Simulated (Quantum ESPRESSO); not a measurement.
# The crystal structure of NdCo₅

NdCo₅ (space group P6/mmm, No. 191); a = 4.965 Å and c = 3.913 Å. This is the relaxed structure, by PBE with D3(BJ) dispersion in Quantum ESPRESSO.

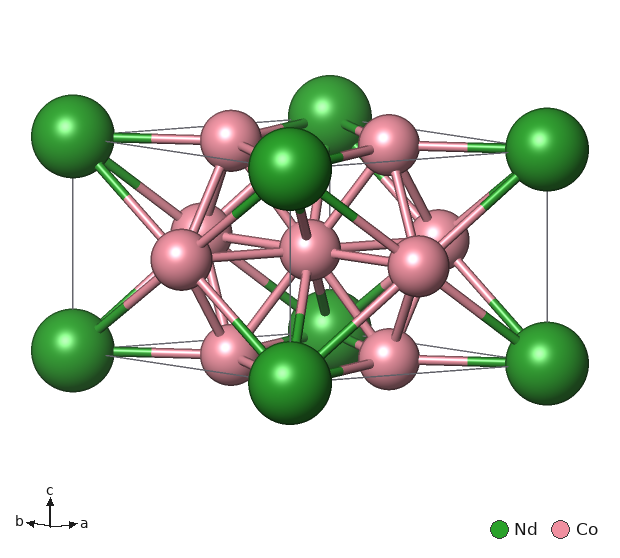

The frame is the conventional cell.

Each Nd has six Co neighbours, 2.87 Å away. Of the 5 Co atoms in the cell, 2 have six Co and three Nd neighbours, six at 2.43 Å and three at 2.87 Å. The other 3 have eight Co and four Nd neighbours, eight at 2.43–2.48 Å and four at 3.16 Å, at the corners of a distorted icosahedron.

With 1 formula unit in a cell of 83.5 Å³ the density is 8.73 g/cm³.

Cost of the run (Quantum ESPRESSO's pw.x, cell relaxation, PBE+D3(BJ), spin-polarised, NdCo5, 6 atoms, k-mesh 6×6×6, cutoff 1306.1 eV): 7.4 min of wall time on 8 MPI ranks of Arm Neoverse V1, shared host.

[This study's Quantum ESPRESSO runs used version 7.5.]
